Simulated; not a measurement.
# Bands by layer and vacuum level of four-layer SnO, part 2 of 4

Wanted: the bands by layer, the work function or ionisation potential, and valence spectra of four-layer SnO. Spin–orbit coupling is left out of the bands unless a step names it.

DFT, PBEsol, plane-wave PAW, default files, scalar-relativistic.

So far. Step 2 (The crystal that the slab is cut from): The run ends at a pressure of -4.05 GPa, with forces up to 0.38 eV/Å.

### 3. Relaxation

System of this step: SnO. The cell holds 16 atoms: 8 Sn and 8 O. Its edges and angles: a = 3.871 Å, b = 3.871 Å, c = 32.661 Å, α = 90.0°, β = 90.0°, γ = 90.0°. It derives from SnO. How the cell was made: sheets cut from a layered crystal; 4 sheets. Regions: L1, 1 atom (1 Sn); L2, 2 atoms (2 O); L3, 1 atom (1 Sn); mid, 2 atoms (2 Sn); rest, 10 atoms (4 Sn and 6 O). Vacuum lies along c.

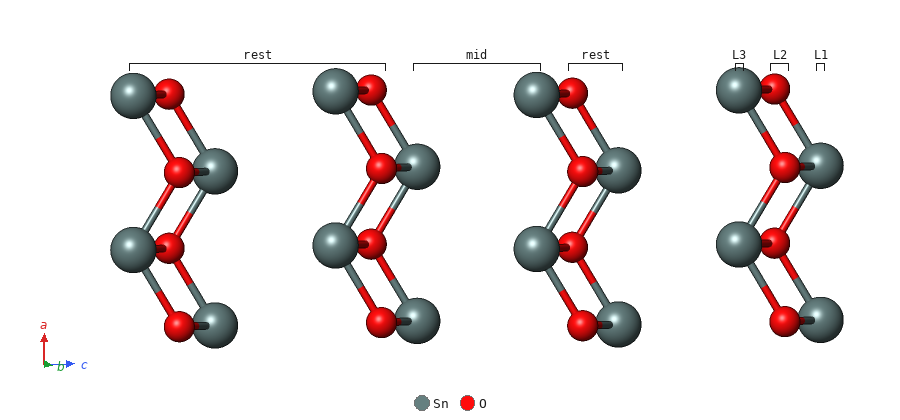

The cell of this step (tin teal, oxygen red). 2×1×1 cells are drawn.

The cut or typed positions aren't at rest, and spectra shift with geometry, so the relaxation comes first. A dispersion term is on, which sets the spacing of the sheets.

input.yaml

```yaml
crystal:
  lattice:
    - [3.871203202, 0.0, 0.0]
    - [0.001250165, 3.871203, 0.0]
    - [0.0, 0.0, 32.6606438434]
  atoms:
    - { symbol: Sn, position: [0.263453, 0.263453, 0.770365825] }
    - { symbol: O, position: [0.261944, 0.761944, 0.734731135] }
    - { symbol: O, position: [0.761944, 0.261944, 0.734731135] }
    - { symbol: Sn, position: [0.763453, 0.763453, 0.699096445] }
    - { symbol: Sn, position: [0.236547, 0.236547, 0.613878402] }
    - { symbol: O, position: [0.738056, 0.238056, 0.578243712] }
    - { symbol: O, position: [0.238056, 0.738056, 0.578243712] }
    - { symbol: Sn, position: [0.736547, 0.736547, 0.542609022] }
    - { symbol: Sn, position: [0.263453, 0.263453, 0.457390978] }
    - { symbol: O, position: [0.261944, 0.761944, 0.421756288] }
    - { symbol: O, position: [0.761944, 0.261944, 0.421756288] }
    - { symbol: Sn, position: [0.763453, 0.763453, 0.386121598] }
    - { symbol: Sn, position: [0.236547, 0.236547, 0.300903555] }
    - { symbol: O, position: [0.738056, 0.238056, 0.265268865] }
    - { symbol: O, position: [0.238056, 0.738056, 0.265268865] }
    - { symbol: Sn, position: [0.736547, 0.736547, 0.229634175] }
kpoints:
  mp_grid: { grid: [8, 8, 1] }
scf:
  occupations: { method: fermi_dirac, width: 0.05 }
  n_extra_bands: 13
hamiltonian:
  xc: pbesol
  pseudopotentials: { kind: paw }
  dispersion: d3bj
output:
  forces: true
  write_potential: true
  volumetric_format: []
relax:
  f_tol: 0.03
  max_steps: 45
  cell: { fix: [c, alpha, beta] }
```

Launch:

```console
$ dft run input.yaml --threads 4 --pin off --max-ram 14336MiB --backend cpu --events-out ev --progress --plain --runs-dir out
```

Numbers of over 12 decimals in the logs are rounded to 6 here.

Log:

```text
[...]
Crystal: 16 atoms, lattice volume = 489.459 Å³
Basis set: ecut = 420 eV, 9661 PW (Γ), exchange–correlation on 54×54×450 points (8 copies of the dense FFT grid, shifted against one another)
Bands: 93, of which v1, the nominal top of the filled ones, is band 80 counted from 1 (79 counted from 0)
Symmetry: 4 space group operations
[...]
k-points: 21 of 64
[...]
SCF iter   1: F=—  HF=-52087.928285 eV  |F-HF|=—  |Δ(HF+E_count)|=         —  Δρ=1.06e-2  dr2=5.02e-1  ethr=1.77e-3  ⟨swp⟩=7.2  Hψ=7535  notcnv=0  defer=2
[...]
SCF iter   9: F=-52087.825766 eV  HF=-52087.825766 eV  |F-HF|=1.64e-8  |Δ(HF+E_count)|=   2.45e-7  Δρ=2.04e-6  dr2=2.97e-8  ethr=6.25e-11  ⟨swp⟩=11.0  Hψ=15295  notcnv=0
SCF 1 converged in 9 iterations: F = -52087.825766 eV  dr2 = 2.97e-8
[...]
relax step   1: F+E_penalty+E_count = -52087.82576630 eV  Δ(F+E_penalty+E_count) = +0.000e0 eV  max|allowed force component| = 4.986e-1 eV/Å  Δτ_max = 0.0000 Å  P = -3.311 GPa  Ω = 489.459 Å³  fix = [c, alpha, beta]  reactions: c -2.739 GPa; alpha +0.044, beta +0.044 GPa/rad  (9 SCF iters, dr2 threshold 1.00e-7 eV, accepted)
Crystal: 16 atoms, lattice volume = 457.223 Å³
Basis set: ecut = 420 eV, 8909 PW (Γ), exchange–correlation on 54×54×450 points (8 copies of the dense FFT grid, shifted against one another)
[...]
iter 1 solved again at ethr=3.84e-4 eV; its pass at ethr=3.10e-3 eV (dr2=6.15e-1 eV) is discarded
[...]
SCF iter   8: F=-52088.264443 eV  HF=-52088.264443 eV  |F-HF|=2.37e-7  |Δ(HF+E_count)|=   1.32e-6  Δρ=6.14e-6  dr2=3.82e-7  ethr=1.00e-9  ⟨swp⟩=12.3  Hψ=17145  notcnv=0
SCF 2 converged in 8 iterations: F = -52088.264443 eV  dr2 = 3.82e-7
relax step   2: F+E_penalty+E_count = -52088.26444320 eV  Δ(F+E_penalty+E_count) = -4.387e-1 eV  max|allowed force component| = 3.367e-1 eV/Å  Δτ_max = 0.1923 Å  P = -0.710 GPa  Ω = 457.223 Å³  energy of the carried Pulay correction = +5.701e-2 eV  fix = [c, alpha, beta]  reactions: c -2.271 GPa; alpha +0.062, beta +0.062 GPa/rad  (8 SCF iters, dr2 threshold 1.60e-6 eV, accepted)
Crystal: 16 atoms, lattice volume = 461.604 Å³
Basis set: ecut = 420 eV, 9013 PW (Γ), exchange–correlation on 54×54×450 points (8 copies of the dense FFT grid, shifted against one another)
[...]
SCF iter   8: F=-52088.366936 eV  HF=-52088.366936 eV  |F-HF|=3.33e-7  |Δ(HF+E_count)|=   1.36e-6  Δρ=1.12e-5  dr2=7.25e-7  ethr=1.00e-9  ⟨swp⟩=13.0  Hψ=17232  notcnv=0
SCF 3 converged in 8 iterations: F = -52088.366936 eV  dr2 = 7.25e-7
relax step   3: F+E_penalty+E_count = -52088.36693552 eV  Δ(F+E_penalty+E_count) = -1.025e-1 eV  max|allowed force component| = 1.714e-1 eV/Å  Δτ_max = 0.1939 Å  P = -0.069 GPa  Ω = 461.604 Å³  energy of the carried Pulay correction = +4.904e-2 eV  fix = [c, alpha, beta]  reactions: c -0.772 GPa; alpha +0.029, beta +0.029 GPa/rad  (8 SCF iters, dr2 threshold 1.60e-6 eV, accepted)
[...]
relax step   4: F+E_penalty+E_count = -52088.45148367 eV  Δ(F+E_penalty+E_count) = -8.455e-2 eV  max|allowed force component| = 5.992e-2 eV/Å  Δτ_max = 0.1956 Å  P = -0.272 GPa  Ω = 463.094 Å³  energy of the carried Pulay correction = +4.634e-2 eV  fix = [c, alpha, beta]  reactions: c -0.763 GPa; alpha +0.034, beta +0.034 GPa/rad  (8 SCF iters, dr2 threshold 1.60e-6 eV, accepted)
[...]
relax step   5: F+E_penalty+E_count = -52088.49945946 eV  Δ(F+E_penalty+E_count) = -4.798e-2 eV  max|allowed force component| = 7.850e-2 eV/Å  Δτ_max = 0.2000 Å  P = -0.023 GPa  Ω = 464.375 Å³  energy of the carried Pulay correction = +4.403e-2 eV  fix = [c, alpha, beta]  reactions: c -0.123 GPa; alpha +0.013, beta +0.013 GPa/rad  (8 SCF iters, dr2 threshold 2.24e-7 eV, accepted)
[...]
relax step   6: F+E_penalty+E_count = -52088.50376765 eV  Δ(F+E_penalty+E_count) = -4.308e-3 eV  max|allowed force component| = 3.855e-2 eV/Å  Δτ_max = 0.1272 Å  P = +0.084 GPa  Ω = 464.629 Å³  energy of the carried Pulay correction = +4.358e-2 eV  fix = [c, alpha, beta]  reactions: c +0.155 GPa; alpha +0.001, beta +0.001 GPa/rad  (8 SCF iters, dr2 threshold 3.85e-7 eV, accepted)
[...]
relax step   7: F+E_penalty+E_count = -52088.50469303 eV  Δ(F+E_penalty+E_count) = -9.254e-4 eV  max|allowed force component| = 1.388e-2 eV/Å  Δτ_max = 0.0346 Å  P = +0.035 GPa  Ω = 464.971 Å³  energy of the carried Pulay correction = +4.296e-2 eV  fix = [c, alpha, beta]  reactions: c +0.096 GPa; alpha -0.002, beta -0.002 GPa/rad  (7 SCF iters, dr2 threshold 9.29e-8 eV, accepted)
[...]
relax step   8: F+E_penalty+E_count = -52088.47042062 eV  Δ(F+E_penalty+E_count) = +3.427e-2 eV  max|allowed force component| = 1.601e-2 eV/Å  Δτ_max = 0.0000 Å  P = -0.059 GPa  Ω = 464.971 Å³  fix = [c, alpha, beta]  reactions: c +0.034 GPa; alpha -0.002, beta -0.002 GPa/rad  stress off target by 1.06e-1 GPa on what of the cell is left free  SCF on the basis re-selected at this cell (its energy is not comparable with the rows above)  (8 SCF iters)
[...]
relax step   9: F+E_penalty+E_count = -52088.47286747 eV  Δ(F+E_penalty+E_count) = -2.447e-3 eV  max|allowed force component| = 1.124e-3 eV/Å  Δτ_max = 0.0083 Å  P = +0.002 GPa  Ω = 463.966 Å³  energy of the carried Pulay correction = +1.929e-3 eV  fix = [c, alpha, beta]  reactions: c +0.008 GPa; alpha -0.000, beta -0.000 GPa/rad  (7 SCF iters, dr2 threshold 2.80e-8 eV, accepted)
[...]
SCF iter   1: F=—  HF=-52088.471714 eV  |F-HF|=—  |Δ(HF+E_count)|=         —  Δρ=1.09e-5  dr2=9.15e-8  ethr=3.57e-7  ⟨swp⟩=4.7  Hψ=14395  notcnv=0
eigensolver tolerance schedule: the retry pair's looser diagonalisation over-reported the residual by 6232.31 of it (diagonalisation noise at 2.53 of the residual, at the tolerance the schedule requests for it); recorded, not acted on — ethr = c·dr2/N_el stays at c = 1.0e-1
[...]
SCF iter   2: F=—  HF=-52088.471197 eV  |F-HF|=—  |Δ(HF+E_count)|=   5.18e-4  Δρ=6.65e-6  dr2=1.74e-7  ethr=5.72e-11  ⟨swp⟩=4.9  Hψ=6052  notcnv=0
[...]
SCF iter   6: F=-52088.471197 eV  HF=-52088.471197 eV  |F-HF|=1.60e-10  |Δ(HF+E_count)|=  3.35e-10  Δρ=6.31e-8  dr2=9.84e-11  ethr=1.00e-12  ⟨swp⟩=10.8  Hψ=14165  notcnv=0
SCF 10 converged in 6 iterations: F = -52088.471197 eV  dr2 = 9.84e-11
relax step  10: F+E_penalty+E_count = -52088.47119667 eV  Δ(F+E_penalty+E_count) = +1.671e-3 eV  max|allowed force component| = 1.150e-3 eV/Å  Δτ_max = 0.0000 Å  P = -0.002 GPa  Ω = 463.966 Å³  fix = [c, alpha, beta]  reactions: c +0.007 GPa; alpha -0.000, beta -0.000 GPa/rad  stress off target by 6.04e-3 GPa on what of the cell is left free  SCF on the basis re-selected at this cell (its energy is not comparable with the rows above)  (6 SCF iters)
[...]
WARN: The output density's exchange-correlation potential varies sharply where the density is thin. Do not read a vacuum level from v_tot or v_xc, or from such a field of the output density. On a cell that repeats whose density bears no net charge and no dipole along the vacuum's axis use v_es (v_loc + v_h of the components); under efield.dipole_correction with no amplitude use v_es + v_field, which holds any externa [...]
SCF converged after 6 iterations
Free energy (F): -52088.471197 eV
[...]
Internal energy: -52088.463854 eV  (E = F + TS)
E sigma→0 (E₀):  -52088.467525 eV
Entropy (-TS):   -0.007343 eV (-0.459 meV/atom)
Fermi energy:    4.347820 eV
[...]
--- Forces (eV/Å), atoms counted from 1 ---
  atom   1  Sn    -0.00022287    -0.00022279     0.00002673
  atom   2  O      0.00042536     0.00031257     0.00094900
  atom   3  O      0.00031270     0.00042526     0.00094900
  atom   4  Sn    -0.00017813    -0.00017808     0.00045931
  atom   5  Sn     0.00009638     0.00009634     0.00114966
  atom   6  O     -0.00048864    -0.00066162     0.00033540
  atom   7  O     -0.00066178    -0.00048843     0.00033540
  atom   8  Sn     0.00049349     0.00049333    -0.00008945
  atom   9  Sn    -0.00049349    -0.00049333     0.00008945
  atom  10  O      0.00048864     0.00066162    -0.00033540
  atom  11  O      0.00066178     0.00048843    -0.00033540
  atom  12  Sn    -0.00009638    -0.00009634    -0.00114966
  atom  13  Sn     0.00017813     0.00017808    -0.00045931
  atom  14  O     -0.00042536    -0.00031257    -0.00094900
  atom  15  O     -0.00031270    -0.00042526    -0.00094900
  atom  16  Sn     0.00022287     0.00022279    -0.00002673
  max |Σ_I F_I| component: 3.63e-19 eV/Å
--- Stress (GPa, compression-positive) ---
       -0.006021      -0.000024       0.000364
       -0.000024      -0.006021       0.000364
        0.000364       0.000364       0.006931
  P = ⅓ Tr σ = -0.0017 GPa (-0.017 kbar)
--- Band table (eV; the first three rows and the last of 21) ---
  k-point 0: bands = [... 76 lower, 2.3367, 3.2512, 3.9820, 4.3230, 6.0170, 6.0502, 6.1076, 6.2714, ... 9 higher]
  k-point 1: bands = [... 76 lower, 2.4072, 3.3967, 4.0051, 4.3018, 5.9592, 6.2849, 6.4689, 6.5292, ... 9 higher]
  k-point 2: bands = [... 76 lower, 2.5312, 3.2870, 3.5704, 3.7208, 5.7500, 6.2644, 6.7957, 7.1370, ... 9 higher]
  k-point 20: bands = [... 76 lower, 2.1248, 2.1248, 2.5159, 2.5159, 4.1557, 4.1557, 4.8112, 4.8112, ... 9 higher]
--- Relaxed structure (8 steps of the walk, 8 accepted, 2 SCFs on fresh bases) ---
  F+E_penalty+E_count = -52088.47119667 eV   max|allowed force component| = 1.150e-3 eV/Å   (the final SCF, on the basis selected at the relaxed cell)
  cell:  # Å, volume = 463.9661 Å³
    - [3.769040, -0.000607705, 0]
    - [0.000609467, 3.769040, 0]
    - [0, 0, 32.6606438434]
  atoms:
    - { symbol: Sn, position: [0.249939, 0.249939, 0.746081] }
    - { symbol: O, position: [0.249923, 0.749922, 0.710388] }
    - { symbol: O, position: [0.749922, 0.249923, 0.710388] }
    - { symbol: Sn, position: [0.749946, 0.749946, 0.674672] }
    - { symbol: Sn, position: [0.250033, 0.250033, 0.605172] }
    - { symbol: O, position: [0.750055, 0.250056, 0.569799] }
    - { symbol: O, position: [0.250056, 0.750055, 0.569799] }
    - { symbol: Sn, position: [0.750019, 0.750019, 0.534388] }
    - { symbol: Sn, position: [0.249981, 0.249981, 0.465612] }
    - { symbol: O, position: [0.249945, 0.749944, 0.430201] }
    - { symbol: O, position: [0.749944, 0.249945, 0.430201] }
    - { symbol: Sn, position: [0.749967, 0.749967, 0.394828] }
    - { symbol: Sn, position: [0.250054, 0.250054, 0.325328] }
    - { symbol: O, position: [0.750077, 0.250078, 0.289612] }
    - { symbol: O, position: [0.250078, 0.750077, 0.289612] }
    - { symbol: Sn, position: [0.750061, 0.750061, 0.253919] }
```

Run time: 3.2 min. Hardware: 4 threads of Arm Neoverse V1, shared host; peak memory 1.7 GiB; 13 min of CPU time.

The steps of the relaxation:

| step | energy less that of the first step (eV) | largest force component (eV/Å) | pressure (GPa) | volume (Å³) |
| --- | --- | --- | --- | --- |
| 1 | 0.0000 | 0.4986 | -3.31 | 489.46 |
| 2 | -0.4387 | 0.3367 | -0.71 | 457.22 |
| 3 | -0.5412 | 0.1714 | -0.07 | 461.60 |
| 4 | -0.6257 | 0.0599 | -0.27 | 463.09 |
| 5 | -0.6737 | 0.0785 | -0.02 | 464.38 |
| 6 | -0.6780 | 0.0385 | 0.08 | 464.63 |
| 7 | -0.6789 | 0.0139 | 0.04 | 464.97 |
| 8* | -0.6447 | 0.0160 | -0.06 | 464.97 |
| 9 | -0.6471 | 0.0011 | 0.00 | 463.97 |
| 10* | -0.6454 | 0.0011 | 0.00 | 463.97 |

Relaxation steps marked * repeat the geometry before them on a plane-wave basis chosen anew for their cell, so energy and pressure can jump there.

Forces are held to the 4 operations that the run works with; a distortion that breaks them can't arise in this run.

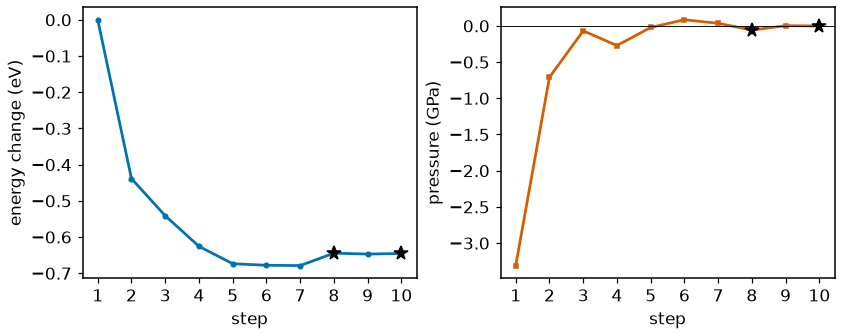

Energy and pressure along the relaxation. Stars mark steps on a basis chosen anew.

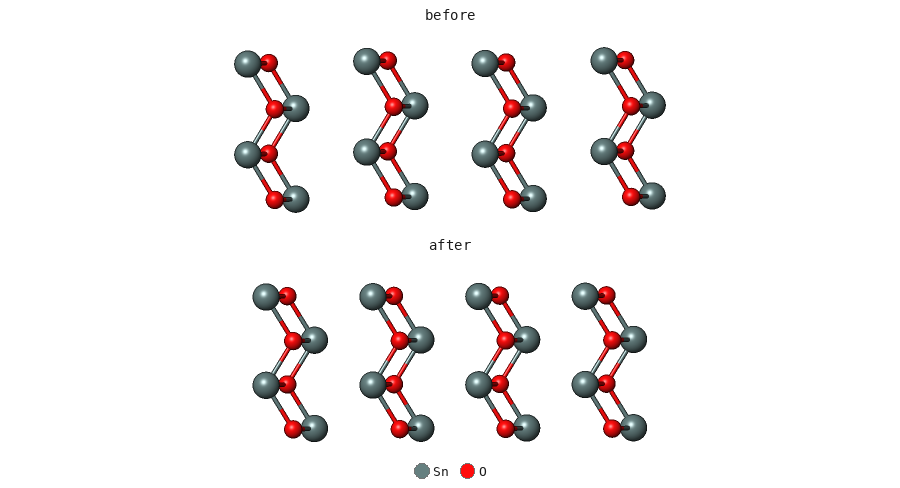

Before and after, at one scale.

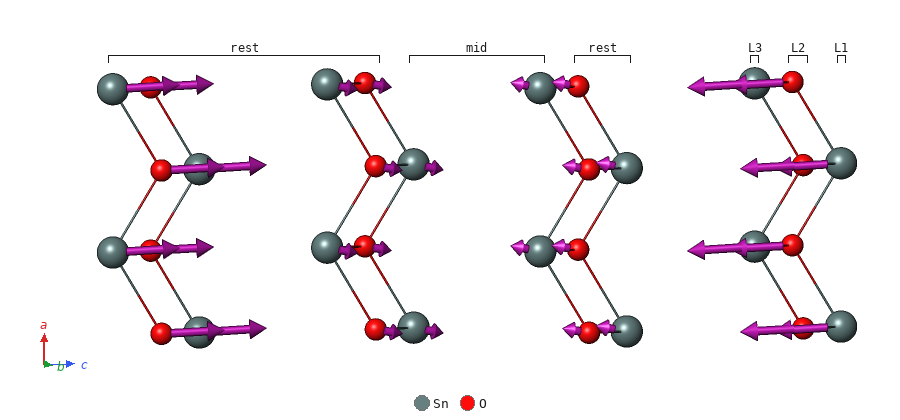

Displacements in the relaxation, exaggerated, measured against the changing cell; the longest in the cell stands for 0.80 Å. 2×1×1 cells are drawn.

| cell as run | before | after | change |
| --- | --- | --- | --- |
| a (Å) | 3.871 | 3.769 | -2.6 % |
| b (Å) | 3.871 | 3.769 | -2.6 % |
| γ (°) | 89.98 | 90.00 | +0.0 % |

The atoms that moved most (Å, along periodic axes as changes of fractional coordinates times the final cell, across vacuum about the mean position):

| atom | dx | dy | dz | length |
| --- | --- | --- | --- | --- |
| Sn4 | -0.051 | -0.051 | -0.798 | 0.801 |
| Sn13 | 0.051 | 0.051 | 0.798 | 0.801 |
| O14 | 0.045 | 0.045 | 0.795 | 0.798 |
| O15 | 0.045 | 0.045 | 0.795 | 0.798 |
| O3 | -0.045 | -0.045 | -0.795 | 0.798 |
| O2 | -0.045 | -0.045 | -0.795 | 0.798 |
| Sn1 | -0.051 | -0.051 | -0.793 | 0.796 |
| Sn16 | 0.051 | 0.051 | 0.793 | 0.796 |

This step gave:

* free energy: -52088.4712 eV
* energy at zero smearing: -52088.4675 eV
* smearing term TS: 0.007343 eV
* Fermi energy: 4.348 eV
* symmetry operations: 4
* pressure: -0.001704 GPa
* work function, upper face: 4.154 eV
* work function, lower face: 4.154 eV

Moves this large partly reflect the lattice, which isn't this functional's own: the parent crystal stands at -4.0 GPa.

(Part 2 of 4 ends here.)

[Logs are printed without paths, hosts, clocks, repeated set-up lines and the standing remarks that a program may print on its own settings, such as how far it seeks lower states.]

[Hosts, paths, dates, database ids (printed as entryN), source tags and the programs' standing remarks are cut or masked in the printed files.]

[Maps of the electrostatic potential energy from the program leave out the sawtooth potential of an applied field or a dipole correction, so their vacuum need not be flat; work functions include it.]
